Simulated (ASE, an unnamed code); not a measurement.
# Relaxing KH6C3NO5 (P2_1/c) (64 atoms), part 2 of 2

How does KH6C3NO5 (P2_1/c) (64 atoms) relax, and what do bonds, charges and levels look like afterwards?

unnamed code; Kohn-Sham DFT, LDA, PAW (set soft_2), plane waves.

The cell: 4 K, 24 H, 12 C, 4 N and 20 O. The functional has no dispersion term.

So far. Step 3 (Cell and atoms relaxed): The relaxation changed the energy by -17.9 meV/atom, and atoms moved by 0.091 Å r.m.s., 0.17 Å at most.

### Step 5. Single point at the relaxed geometry

One more single point at the end of the walk gives the fuller output and checks the residual forces.

Contents of input.yaml:

```yaml
crystal:
  lattice:
    - [7.3102, -8.0e-05, -0.01955]
    - [-0.00014, 12.5585, -6.0e-05]
    - [-1.79275, -1.0e-05, 6.34059]
  atoms:
    - { symbol: K, position: [0.49135, 0.63551, 0.09698] }
    - { symbol: K, position: [0.50834, 0.1355, 0.40305] }
    - { symbol: K, position: [0.50834, 0.36476, 0.90306] }
    - { symbol: K, position: [0.49136, 0.86475, 0.59695] }
    [... 54 atom lines left out ...]
    - { symbol: O, position: [0.53394, 0.06634, 0.81907] }
    - { symbol: O, position: [0.46575, 0.56633, 0.68093] }
    - { symbol: O, position: [0.77964, 0.52173, 0.05654] }
    - { symbol: O, position: [0.22007, 0.02169, 0.44349] }
    - { symbol: O, position: [0.22004, 0.47855, 0.94344] }
    - { symbol: O, position: [0.7797, 0.97853, 0.55662] }
kpoints:
  mp_grid: { grid: [2, 1, 2] }
hamiltonian:
  xc: lda
scf:
  occupations: { method: fixed }
output:
  forces: true
  stress: true
  populations: true
  dos:
    method: { smearing: { sigma: 0.15 } }
    de: 0.1
    projected: { site_lists: { C: [C], H: [H], K: [K], "N": ["N"], O: [O] } }
  eigenvalues: true
  write_density: true
  write_potential: true
  volumetric_format: npy
```

Launch:

```
dft run input.yaml --threads 4 --pin off --max-ram 8192MiB --backend cpu --events-out ev --progress --plain --runs-dir out
```

Run time: 14 s. Hardware: 4 threads of Arm Neoverse V2, shared host; peak memory 2 GiB; 52 s of CPU time.

Read from the output:

* free energy: -21880.3604 eV
* free energy per atom: -341.8806 eV/atom
* SCF cycles: 10
* pressure: -0.004643 GPa
* r.m.s. force component: 0.00378 eV/Å
* longest force: 0.01448 eV/Å
* Fermi energy: 2.07 eV
* gap (highest filled to lowest empty level): 4.113 eV
* spilling of the projection: 0.009347

Löwdin charges by element and coordination (they lack the spilled electrons, 0.036 e an atom on average):

| element | coordination | atoms | mean charge (e) | spread | least | most |
| --- | --- | --- | --- | --- | --- | --- |
| C | all | 12 | 0.205 | 0.414 | -0.376 | 0.560 |
| C | 3 | 8 | 0.496 | 0.0641 | 0.432 | 0.560 |
| C | 4 | 4 | -0.376 | 0 | -0.376 | -0.376 |
| H | all | 24 | 0.306 | 0.0633 | 0.220 | 0.366 |
| K | all | 4 | 0.803 | 0 | 0.803 | 0.803 |
| N | all | 4 | -0.0447 | 0 | -0.0448 | -0.0447 |
| O | all | 20 | -0.526 | 0.117 | -0.757 | -0.443 |
| O | 1 | 4 | -0.475 | 0 | -0.475 | -0.475 |
| O | 3 | 8 | -0.478 | 0.0225 | -0.501 | -0.456 |
| O | 4 | 8 | -0.600 | 0.157 | -0.757 | -0.443 |

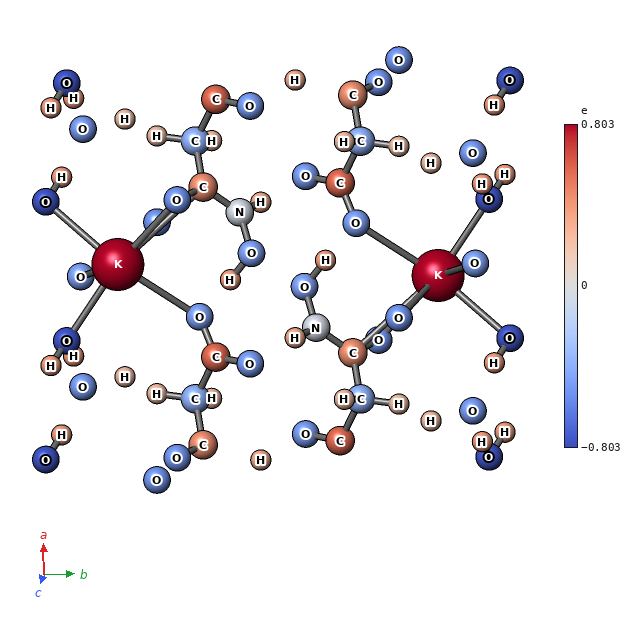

Atoms coloured by Löwdin charge. Drawn is a slice 4 Å thick, seen along the normal of the ab plane, with neighbouring cells across it. Bonds to atoms that aren't drawn are left out.

States in the cell by windows of 1 eV, zero at the Fermi level; the larger projections on atomic orbitals stand beside the total:

| from (eV) | to (eV) | total | O p | C p | H s | N p | O s |
| --- | --- | --- | --- | --- | --- | --- | --- |
| -10 | -9 | 8.8 | 2.0 | 1.0 | 1.2 | 2.9 | 0.5 |
| -9 | -8 | 12.0 | 4.4 | 1.7 | 1.9 | 2.3 | 0.8 |
| -8 | -7 | 11.0 | 5.1 | 2.4 | 1.5 | 0.5 | 0.9 |
| -7 | -6 | 17.7 | 7.0 | 6.0 | 1.6 | 0.9 | 1.4 |
| -6 | -5 | 18.5 | 9.7 | 4.1 | 1.0 | 1.4 | 1.6 |
| -5 | -4 | 13.4 | 6.6 | 3.5 | 1.3 | 0.7 | 0.9 |
| -4 | -3 | 19.0 | 10.8 | 4.6 | 1.9 | 0.4 | 0.8 |
| -3 | -2 | 10.4 | 9.0 | 0.5 | 0.3 | 0.1 | 0.3 |
| -2 | -1 | 31.5 | 27.4 | 1.5 | 0.5 | 1.1 | 0.1 |
| -1 | 0 | 15.7 | 11.2 | 0.9 | 0.2 | 2.8 | 0.1 |
| 0 | 1 | 1.6 | 0.9 | 0.1 | 0.0 | 0.5 | 0.0 |
| 1 | 3 | 0.0 | 0.0 | 0.0 | 0.0 | 0.0 | 0.0 |
| 3 | 4 | 0.2 | 0.1 | 0.1 | 0.0 | 0.0 | 0.0 |
| 4 | 5 | 12.0 | 3.4 | 5.8 | 1.0 | 0.7 | 0.1 |

With fixed occupations the program's Fermi level is the highest filled level; weight inside the gap is the broadening of levels at its edges.

Between -26 and -10 eV lie 80 more states.

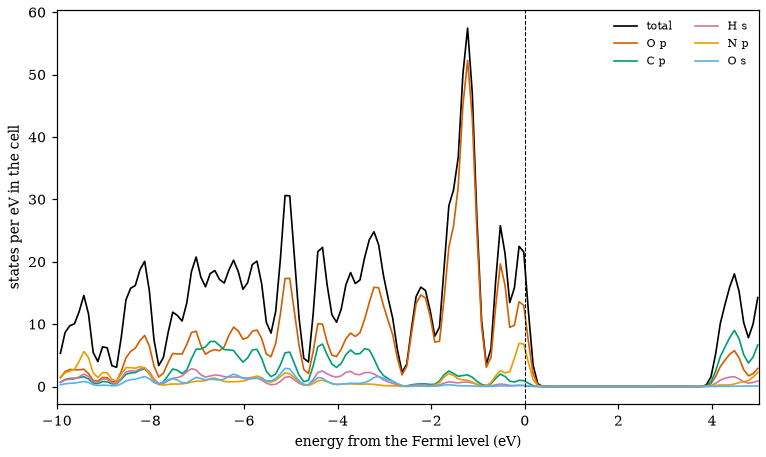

Total and projected density of states, with the broadening of the input.

The levels nearest the highest filled one (over half full), pooled over k-points and spins:

| level less the highest filled one (eV) | occupation |
| --- | --- |
| -0.0276 | 2 |
| -0.0101 | 2 |
| -0.0096 | 2 |
| -0.0074 | 2 |
| -0.0013 | 2 |
| 0 | 2 |
| 4.11 | 0 |
| 4.20 | 0 |
| 4.20 | 0 |
| 4.22 | 0 |
| 4.27 | 0 |
| 4.27 | 0 |

Mean Löwdin charges: C +0.21, H +0.31, K +0.80, N -0.04, O -0.53 e (they miss 0.93 % of the electrons, so they add up to more than the cell's charge). The largest share in the top eV of filled states is O p (71 % of the projected weight), and in the lowest eV of empty states C p (51 % of the projected weight).

1 further run on a deliberately doubtful input is not shown.

### Step 6. Results

* energy change in the relaxation: -17.89 meV/atom
* r.m.s. displacement: 0.091 Å
* largest displacement: 0.175 Å
* free energy per atom: -341.8806 eV/atom
* density: 2.001 g/cm³
* pressure: -0.004643 GPa
* r.m.s. force component: 0.00378 eV/Å
* gap (highest filled to lowest empty level): 4.113 eV
* wall time of the 4 DFT runs, those left out included: 2.2 min

What this shows: Relaxation lowers the energy by 17.9 meV/atom and moves atoms by 0.091 Å r.m.s.; the r.m.s. force component goes from 0.60 to 0.0038 eV/Å, the pressure goes from -2.1 to -0.0046 GPa, and the gap from 4.45 to 4.11 eV. Displacements are taken in the final cell, so they leave out its strain. By the final cutoffs no bond was broken or made. The cell shrank by 8.7 % in volume. First to last step the energy falls by 1.145 eV; the largest move, 0.18 Å, is that of H12, with 1 other atom within 2 % of it. The O-K bonds change most in mean length: from 2.861 Å (spread 0.100) to 2.774 Å (spread 0.087). Counting bonds as in the table, 67 % of C atoms have 3, all H atoms have 1, all K atoms have 8 and all N atoms have 3 bonded neighbours. The highest filled and lowest empty levels differ by 4.11 eV on the run's k-points; the mesh holds the band edges only if they fold onto it, so the gap at this level can be narrower or closed, while local or semilocal functionals tend to narrow gaps against experiment.

[Logs are printed without paths, hosts, clocks, repeated set-up lines and the standing remarks that a program may print on its own settings, such as how far it seeks lower states.]

[Hosts, paths, dates, database ids (printed as entryN), source tags and the programs' standing remarks are cut or masked in the printed files.]
